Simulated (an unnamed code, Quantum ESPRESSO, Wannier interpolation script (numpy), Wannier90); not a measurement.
# Co: cost and accuracy of the Hall conductivities

Aim: repeat the whole chain for Co with tighter settings, and see what each step buys.

Program: the unnamed code. Level of theory: PBE, plane waves, spinors with spin–orbit coupling; Wannier interpolation. Results are calculated unless marked as measured.

**What experiment says.** Anomalous Hall conductivity: 480 S/cm (counted along the magnetisation); hexagonal cobalt, as quoted in X. Wang, D. Vanderbilt, J. R. Yates and I. Souza, arXiv:0708.0858 (2007), Table II.

### Step 1. The starting structure

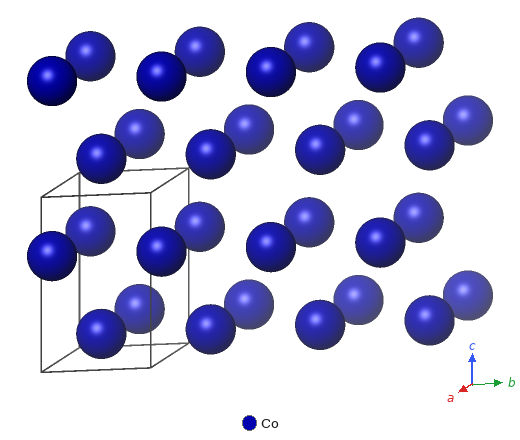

Start, viewed slightly off an axis; cobalt blue. 2×4×2 cells are drawn.

The cell is taken from the Crystallography Open Database. 

### Step 2. Self-consistent run, the unnamed code

Anomalous and spin Hall currents need spin–orbit coupling here, so the states are spinors from the start. The run fixes the density and the energy scale for the windows of the Wannier step. With the coupling on, the direction of the moments lowers the symmetry and decides which components may be finite. A path through the zone is solved too, as a test for the model.

Starting order: parallel moments, majority spin along (0.00, 0.00, 1.00).

File input.yaml:

```yaml
crystal:
  lattice:
    - [2.5074, 0.0, 0.0]
    - [-1.2537, 2.1714720974, 0.0]
    - [0.0, 0.0, 4.0699]
  atoms:
    - { symbol: Co, position: [0.3333333333, 0.6666666667, 0.25], spin: 1.8, spin_axis: [0.0, 0.0, 1.0] }
    - { symbol: Co, position: [0.6666666667, 0.3333333333, 0.75], spin: 1.8, spin_axis: [0.0, 0.0, 1.0] }
kpoints:
  mp_grid: { grid: [8, 8, 4] }
  band_path:
    path:
      - [0.0, 0.0, 0.0]
      - [0.5, 0.0, 0.0]
      - [0.3333333333, 0.3333333333, 0.0]
      - [0.0, 0.0, 0.0]
      - [0.0, 0.0, 0.5]
      - [0.5, 0.0, 0.5]
    npoints: 15
scf:
  occupations: { method: fermi_dirac, width: 0.05 }
  n_extra_bands: 20
  max_iter: 120
hamiltonian:
  xc: pbe
  pseudopotentials: { kind: nc_fr }
magnetization:
  noncollinear: true
  spin_orbit: true
basis:
  ecutwfc: 910.0
output:
  write_bands: true
  eigenvalues: true
checkpoint:
  write: ck
```

Command:

```
$ dft run input.yaml --threads 16 --pin off --max-ram 30720MiB --backend cpu --events-out ev --progress --plain --runs-dir out
```

Numbers of over 12 decimals in the logs are rounded to 6 here.

The log of the run:

```text
Warning: basis.ecutwfc = 910 eV is below the records' recommended 1306.14654 eV, and the density's cutoff is lower with it unless basis.ecutrho_ratio is high enough to keep the records' density cutoff: compare with a run at a higher cutoff
scf.n_extra_bands = 20 over 34 filled bands (N_el = 34.0): the run solves 54 bands
Engine: dft, aarch64-unknown-linux-gnu
Pseudopotentials: kind: nc_fr
[...]
k-point 0: bands = [... 30 lower, 17.8967, 17.9081, 18.1000, 18.2423, 18.4098, 18.5541, 18.5724, 18.6483, ... 16 higher]
  k-point 1: bands = [... 30 lower, 17.6462, 17.7414, 17.7964, 17.8337, 17.9494, 18.0722, 18.9254, 18.9718, ... 16 higher]
  k-point 2: bands = [... 30 lower, 17.5120, 17.5120, 17.7541, 17.7541, 17.8358, 17.8358, 19.4440, 19.4440, ... 16 higher]
  k-point 29: bands = [... 30 lower, 17.8542, 17.8711, 18.5968, 18.6925, 19.8257, 19.8435, 23.2266, 23.2360, ... 16 higher]
[key lines of the parts left out:]
SCF converged after 11 iterations
Magnetization: |M| = 3.2406 μB,  M = (-0.0000, -0.0000, +3.2406) μB
Free energy (F): -8325.693340 eV
Fermi energy:    18.766800 eV
```

It took 9 s on 16 threads of Arm Neoverse N1, shared host; peak memory 0.97 GiB.

Numbers from this step:

* Fermi energy: 18.77 eV
* magnetization: 3.241 μB

The run ends ferromagnetic, in the typed pattern.

The cutoff lies under the one recommended for these potentials, to save time; total energies need not be converged at it.

### Step 3. The Wannier set

The dense sums are done on a tight-binding model made from this coarse mesh. The frozen window covers the Fermi energy, where the model has to be best; the outer window reaches high to give the trial orbitals states to project on.

Trial orbitals: Co 4s, Co 4p and Co 3d (36 spinor functions). The windows are counted from the Fermi energy of the run before: outer to 48.0 eV above it, frozen to 2.0 eV.

input.yaml, the sections that differ from step 2:

```yaml
kpoints:
  mp_grid: { grid: [8, 8, 4] }
checkpoint:
  read: ck
  post_process_only: true
output:
  wannier:
    kmesh: [5, 5, 3]
    projections:
      - { species: Co, l: s, shell: 4 }
      - { species: Co, l: p, shell: 4 }
      - { species: Co, l: d, shell: 3 }
    seedname: w
    disentanglement: { window: [9.63, 66.77], frozen_window: [9.63, 20.77] }
# crystal, scf, hamiltonian, magnetization, basis: as in step 2
```

The log of the run:

```text
[...]
Co: the file doesn't list 4p, so it is added from the neutral free atom
[...]
Crystal: 2 atoms, lattice volume = 22.160 Å³
Basis set: ecut = 910 eV, 1389 PW (Γ)
Bands: 54, of which v1, the nominal top of the filled ones, is band 34 counted from 1 (33 counted from 0)
Symmetry: 12 space group operations + 12 with time reversal
[...]
k-points: 30 of 256 (time reversal used)
[...]
--- Band table (eV; the first three rows and the last of 30) ---
  k-point 0: bands = [... 30 lower, 17.8967, 17.9081, 18.1000, 18.2423, 18.4098, 18.5541, 18.5724, 18.6483, ... 16 higher]
  k-point 1: bands = [... 30 lower, 17.6462, 17.7414, 17.7964, 17.8337, 17.9494, 18.0722, 18.9254, 18.9718, ... 16 higher]
  k-point 2: bands = [... 30 lower, 17.5120, 17.5120, 17.7541, 17.7541, 17.8358, 17.8358, 19.4440, 19.4440, ... 16 higher]
  k-point 29: bands = [... 30 lower, 17.8542, 17.8711, 18.5968, 18.6925, 19.8257, 19.8435, 23.2266, 23.2360, ... 16 higher]
[key lines of the parts left out:]
Magnetization: |M| = 3.2406 μB,  M = (-0.0000, +0.0000, +3.2406) μB
Free energy (F): -8325.693340 eV
Fermi energy:    18.766800 eV
```

Wall time 54 s (16 threads); peak memory 2.2 GiB.

The run wrote the overlaps, projections and energies for the next step.

### Step 4. Interpolation on dense meshes

Now the model is summed over the zone. Several meshes show the convergence; the finer ones use the symmetry of the state to skip equivalent points.

A script picks the subspace from the projections, lowers the spread by a short descent, and takes spin and orbital operators from the orthonormalised projections. Pairs of states closer than 0.02 eV are damped in the spin and orbital sums (the key broadening serves the optics alone). Meshes are rounded to multiples of the Wannier mesh, and the results are averaged over the point group, which imposes its zeros and equalities. The tops of the windows are set anew from the energies on the Wannier mesh. The key l_leaves_out drops the listed p shells from the orbital operator. Vectors are given as (σ_yz, σ_zx, σ_xy). The axis is that of the majority spin, which the programs print as a positive magnetization (up less down electrons); the magnetic moment of electrons points against their spin, so papers that count along it give the other sign.

File berry.in:

```
seed = w
model = projections
fermi_energy = 18.76680
temperature = 300
threads = 16
electrons = 18
moments = -0.000 0.000 1.640  -0.000 -0.000 1.640
meshes = 45 45 27  95 95 57  140 140 84
reduce_mesh = true
outer_window = 9.63 66.23
frozen_window = 9.63 20.77
subspace_iterations = 15
spread_steps = 150
start = atomic
l_leaves_out = 3 4  # p shells of the metals
broadening = 0.1
plane = -0.0 -0.5 -0.5  0 1 0  0 0 1
plane_points = 61
node_window = 0.2
node_mesh = 14
tight_binding_limit = true
bands_file = bands.tsv
path = 0 0 0  0.5 -0 0  0.33333333 0.33333333 0  0 0 0  0 0 0.5  0.5 -0 0.5
check_window = 1.5
```

Command:

```
$ python berry.py berry.in
```

The log of the run:

```text
Wannier interpolation of Berry-phase quantities

 bands 86, functions 36, k-points 75 (5 5 3), neighbours 8
 states in the outer window: 60 to 68; frozen: 20 to 24
 subspace: Omega_I = 19.2246 A^2 after 15 iterations; least singular value of the projections 7.85e-02; spread descent 150 steps; share on the trial orbitals 0.9890
 total spread 24.9704 A^2
   n      centre (A)                     spread (A^2)
   1    0.2809    1.7894    1.3554     0.8105
   2   -0.2975    1.7980    1.3393     0.8128
   3    1.5278    0.3855    3.3935     0.8085
   4    1.5908    0.3640    3.3600     0.8289
   5    0.1453    1.8014    0.6122     0.8187
   6   -0.0686    1.8141    0.5925     0.8296
[...]
sums are averaged over 24 operations of the point group (12 with time reversal)
 Fermi level of the model for 18 electrons at 300 K: 18.7440 eV (-23 meV from the typed one)

 bands on the path within 1.5 eV of the Fermi level: miss against the run's own, r.m.s. 22.5 meV, largest 283 meV (1622 levels)
 model ready after 41 s

 anomalous Hall conductivity at the Fermi level (S/cm)
   mesh            T = 0: yz          zx          xy    |  T: yz          zx          xy       seconds   points summed
   45   45   27          0.0         0.0      -426.5  |         0.0         0.0      -479.2      21.9     54675
   95   95   57          0.0         0.0      -355.5  |         0.0         0.0      -294.8      12.0     30000
  140  140   84          0.0         0.0      -292.6  |         0.0         0.0      -352.0      35.7     90000
 mesh 45 45 27: spin Hall z:xy x:yz y:zx     -96.5    1136.5    -165.8; orbital    1747.0    1941.0    1815.7; Nernst   0.000   0.000  -0.519
 mesh 95 95 57: spin Hall z:xy x:yz y:zx     -29.8    1049.0    -124.8; orbital    1749.3    1957.7    1810.4; Nernst   0.000   0.000   0.629
 mesh 140 140 84: spin Hall z:xy x:yz y:zx     -33.9    1068.2    -144.2; orbital    1742.8    1959.4    1825.4; Nernst   0.000   0.000   0.740
 without the off-diagonal position elements, mesh 95 95 57, at T:         0.0         0.0      -294.6
 largest part removed by the averaging on the shifted mesh 45 45 27 (noise of model and mesh): ahc 14, shc 39, ohc 77

 at the Fermi level, T = 300 K: states below 18.000, density of states 1.785 /eV a cell
 anomalous Nernst conductivity yz zx xy (A/(m K)):     0.000     0.000     0.740
 plasma energies xx yy zz (eV):    6.292    6.292    6.421
 spin moment of the model (muB):    0.000    0.000    3.282
 orbital moment about the atoms (muB):   0.0000   0.0000   0.1773
 spin Hall conductivity ((hbar/e) S/cm); rows current, columns field
   x         0.0        0.0        0.0
             0.0        0.0     1068.2
             0.0      144.2        0.0
   y         0.0        0.0    -1068.2
             0.0        0.0        0.0
          -144.2        0.0        0.0
   z         0.0      -33.9        0.0
            33.9        0.0        0.0
             0.0        0.0        0.0
 orbital (atom-centred) Hall conductivity ((hbar/e) S/cm); rows current, columns field
   x         0.0        0.0        0.0
             0.0        0.0     1959.4
             0.0    -1825.4        0.0
   y         0.0        0.0    -1959.4
             0.0        0.0        0.0
          1825.4        0.0        0.0
   z         0.0     1742.8        0.0
         -1742.8        0.0        0.0
             0.0        0.0        0.0
[...]
curvature map on 61 x 61 points: largest |Omega| x y z (A^2)       13.7      884.2      271.5

 touching points of neighbouring bands within 0.2 eV: 35 found (20 s; the search isn't exhaustive)
    k (fractional)              lower band  E-EF (eV)  Chern number
  -0.0059  -0.3227  -0.4926       18      -0.104 line or unresolved
   0.0001   0.1980   0.1741       20       0.050 line or unresolved
   0.0521  -0.4070  -0.4450       18       0.126       +1
  -0.3278   0.0623  -0.4859       18      -0.165 line or unresolved
  -0.3546  -0.0524   0.4448       18       0.121 line or unresolved
   0.0624  -0.0734   0.1399       20      -0.078 line or unresolved
   0.0050   0.0044   0.0021       20      -0.173 line or unresolved
  -0.0487  -0.3624   0.4405       18       0.150       -1
  -0.4169   0.0565  -0.4334       18       0.184 line or unresolved
  -0.3344   0.3444  -0.4913       18      -0.058 line or unresolved
  -0.1223   0.0642   0.2049       20       0.043 line or unresolved
  -0.0799   0.0778  -0.1544       20      -0.025 line or unresolved
   0.3180  -0.3178  -0.4891       18      -0.122 line or unresolved
   0.0561   0.0320  -0.1512       20      -0.031 line or unresolved
   0.1653  -0.0869   0.0570       20      -0.184 line or unresolved
   0.0670  -0.1139   0.1923       20       0.013       +1
   0.1974  -0.2015  -0.1598       20       0.042 line or unresolved
   0.0078   0.0008   0.0051       20      -0.173 line or unresolved
  -0.0215   0.4462   0.4998       17       0.072 line or unresolved
   0.0166   0.4313   0.4996       17       0.082 line or unresolved
   0.2991   0.0159   0.4830       18      -0.152 line or unresolved
   0.4574  -0.4574  -0.4999       17       0.158 line or unresolved
  -0.4368   0.4354  -0.4987       15      -0.039 line or unresolved
  -0.0024   0.3296  -0.4927       18      -0.097 line or unresolved
   0.4515   0.4555   0.3676       16      -0.117       -1
   0.4076  -0.3514  -0.4451       18       0.136 line or unresolved
  -0.3509   0.4051  -0.4475       18       0.112 line or unresolved
   0.0009  -0.4282   0.4969       16      -0.040       +1
   0.3468  -0.4016  -0.4519       18       0.103 line or unresolved
  -0.4071   0.3532  -0.4449       18       0.128 line or unresolved
  -0.4537  -0.4551   0.3722       16      -0.107       -1
  -0.4552  -0.0897   0.3768       16      -0.107       -1
  -0.0878  -0.4580   0.3780       16      -0.093       -1
   0.3517   0.0538   0.4476       18       0.120 line or unresolved
   0.0866   0.4591   0.3809       16      -0.086       -1

 done after 148 s
```

Wall time 2.5 min (16 threads); peak memory 0.43 GiB; 23 min of CPU time.

Counting electrons on the dense mesh moves the Fermi energy by -23 meV from the typed one; the mesh and smearing of the self-consistent run and the miss of the model all enter. All sums of the script use the moved value.

The model follows the run's bands within 1.5 eV of the Fermi energy to 23 meV r.m.s. and 283 meV at worst, inside the 50 and 400 meV that were set as limits.

On the meshes from coarse to fine the Hall conductivity along the spin axis at 300 K reads -479, -295 and -352 S/cm. The last step changes it by about 16 %, so the sum is not converged.

On the meshes from coarse to fine the spin Hall component z:xy at 300 K reads -96, -30 and -34 (hbar/e) S/cm. The last step changes it by about 12 %, so the sum is not converged.

T = 300 K, mesh [140, 140, 84]. Table of anomalous Hall conductivity, xy by shift of the Fermi energy, zero at the neutral filling:

```tsv
shift of the Fermi energy (eV)	anomalous Hall conductivity, xy (S/cm)
-1.4	383
-1.2	-1340
-1.0	-987
-0.8	-1957
-0.6	-1140
-0.4	-735
-0.2	-535
0.0	-352
0.2	-485
0.4	-242
0.6	41.2
0.8	238
1.0	423
1.2	1175
1.4	576
```

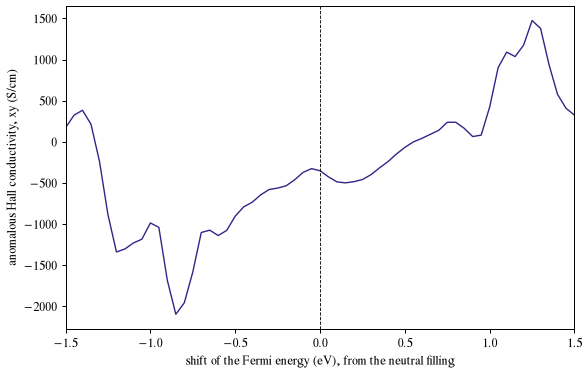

Anomalous Hall conductivity, xy, plotted against shift of the Fermi energy.

T = 300 K, mesh [140, 140, 84]. The spin Hall conductivity, z:xy by shift of the Fermi energy, zero at the neutral filling:

```tsv
shift of the Fermi energy (eV)	spin Hall conductivity, z:xy ((hbar/e) S/cm)
-1.4	49.9
-1.2	2.70
-1.0	-340
-0.8	747
-0.6	-1.90
-0.4	-102
-0.2	-152
0.0	-33.9
0.2	-44.7
0.4	40.3
0.6	139
0.8	249
1.0	257
1.2	729
1.4	315
```

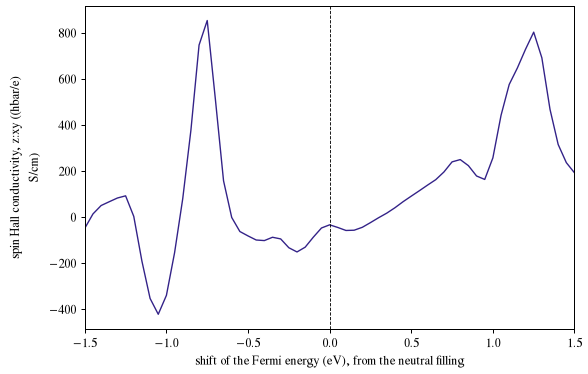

Spin Hall conductivity, z:xy, plotted against shift of the Fermi energy.

### Step 5. The state with spin–orbit coupling, the unnamed code

The chain is run anew with the cutoff, the self-consistent mesh, the Wannier mesh and the top of the frozen window raised together, so their effects aren't told apart.

Starting order: parallel moments, majority spin along (0.00, 0.00, 1.00).

input.yaml, the sections that differ from step 3:

```yaml
kpoints:
  mp_grid: { grid: [10, 10, 5] }
  band_path:
    path:
      - [0.0, 0.0, 0.0]
      - [0.5, 0.0, 0.0]
      - [0.3333333333, 0.3333333333, 0.0]
      - [0.0, 0.0, 0.0]
      - [0.0, 0.0, 0.5]
      - [0.5, 0.0, 0.5]
    npoints: 15
basis:
  ecutwfc: 1040.0
output:
  write_bands: true
  eigenvalues: true
checkpoint:
  write: ck
# crystal, scf, hamiltonian, magnetization: as in step 3
```

Command:

```
$ dft run input.yaml --threads 16 --pin off --max-ram 30720MiB --backend cpu --events-out ev --progress --plain --runs-dir out
```

The log of the run:

```text
[...]
Crystal: 2 atoms, lattice volume = 22.160 Å³
Basis set: ecut = 1040 eV, 1737 PW (Γ)
Bands: 54, of which v1, the nominal top of the filled ones, is band 34 counted from 1 (33 counted from 0)
Symmetry: 12 space group operations + 12 with time reversal
[...]
k-points: 42 of 500 (time reversal used)
[...]
k-point 0: bands = [... 30 lower, 17.8592, 17.9169, 18.1328, 18.2754, 18.4063, 18.5416, 18.5980, 18.6739, ... 16 higher]
  k-point 1: bands = [... 30 lower, 17.6637, 17.7339, 17.8139, 17.8251, 18.0284, 18.1573, 18.8438, 18.8956, ... 16 higher]
  k-point 2: bands = [... 30 lower, 17.5630, 17.5734, 17.7348, 17.7942, 17.8296, 17.9333, 19.2771, 19.3183, ... 16 higher]
  k-point 41: bands = [... 30 lower, 17.7613, 17.9021, 18.4505, 18.8418, 19.7637, 19.9291, 22.7535, 23.6151, ... 16 higher]
[key lines of the parts left out:]
SCF converged after 9 iterations
Magnetization: |M| = 3.3780 μB,  M = (-0.0000, -0.0000, +3.3780) μB
Free energy (F): -8327.366389 eV
Fermi energy:    18.727440 eV
```

Elapsed: 12 s, on 16 threads; peak memory 1.2 GiB.

This step gave:

| Item | Value |
| --- | --- |
| Fermi energy | 18.73 eV |
| magnetization | 3.378 μB |

The run ends ferromagnetic, in the typed pattern.

Against the run before, the free energy moves by -837 meV an atom.

### Step 6. Wannier functions

The Wannier step is made anew for this run.

Trial orbitals: Co 4s, Co 4p and Co 3d (36 spinor functions). The windows are counted from the Fermi energy of the run before: outer to 48.0 eV above it, frozen to 3.0 eV.

input.yaml, the sections that differ from step 5:

```yaml
kpoints:
  mp_grid: { grid: [10, 10, 5] }
checkpoint:
  read: ck
  post_process_only: true
output:
  wannier:
    kmesh: [6, 6, 4]
    projections:
      - { species: Co, l: s, shell: 4 }
      - { species: Co, l: p, shell: 4 }
      - { species: Co, l: d, shell: 3 }
    seedname: w
    disentanglement:
      window: [9.63, 66.73]
      frozen_window: [9.63, 21.73]
      conv_tol: 1.0e-07
      mix: 1.0
    minimise: true
    conv_tol: 1.0e-05
    max_iter: 1500
    write_tb: true
    ahc: { kmesh: [18, 18, 12], sigma_tolerance_s_per_cm: 50.0 }
# crystal, scf, hamiltonian, magnetization, basis: as in step 5
```

The log of the run:

```text
[...]
Co: the file doesn't list 4p, so it is added from the neutral free atom
[...]
Crystal: 2 atoms, lattice volume = 22.160 Å³
Basis set: ecut = 1040 eV, 1737 PW (Γ)
Bands: 54, of which v1, the nominal top of the filled ones, is band 34 counted from 1 (33 counted from 0)
Symmetry: 12 space group operations + 12 with time reversal
[...]
k-points: 42 of 500 (time reversal used)
[...]
WARN: <dir> 958 periodic images of 958 elements of H(R) lie 4.88e-4 to 1.95e-3 Å beyond their element's nearest image, near the 9.77e-4 Å window within which an element is shared among its images; whether they share it moves the interpolated H(k) by 1.9e-2 eV (Frobenius norm, root mean square over the Brillouin zone); at the model's own mesh points H(k) does not change
[key lines of the parts left out:]
Magnetization: |M| = 3.3780 μB,  M = (-0.0000, +0.0000, +3.3780) μB
Free energy (F): -8327.366389 eV
Fermi energy:    18.727440 eV
```

Run time: 2.4 min. Hardware: 16 threads; peak memory 3.1 GiB.

This step gave:

* gauge-invariant spread: 19.86 Å²
* total spread: 25.53 Å²
* line searches of the spread: 83
* subspace iterations: 229
* mean miss of frozen states between mesh points: 0.005647 eV

The run warns that some states missed the solver's threshold; the test on the path below shows whether that reached the model.

[end of part 1 of 3]

[Logs and program files are shortened in this print: banners, set-up blocks, solver, clock and traceback lines can be left out without a mark of their own.]

[Logs are printed without paths, hosts, clocks, repeated set-up lines and the standing remarks that a program may print on its own settings, such as how far it seeks lower states.]

[Hosts, paths, dates, database ids (printed as entryN), source tags and the programs' standing remarks are cut or masked in the printed files.]

[Where a cell is said to come from a database of computed structures, the database is the Materials Project.]

[Lattice constants of own cells that a recipe calls measured were typed without a cited source.]

[This study's Quantum ESPRESSO runs used version 7.5.]
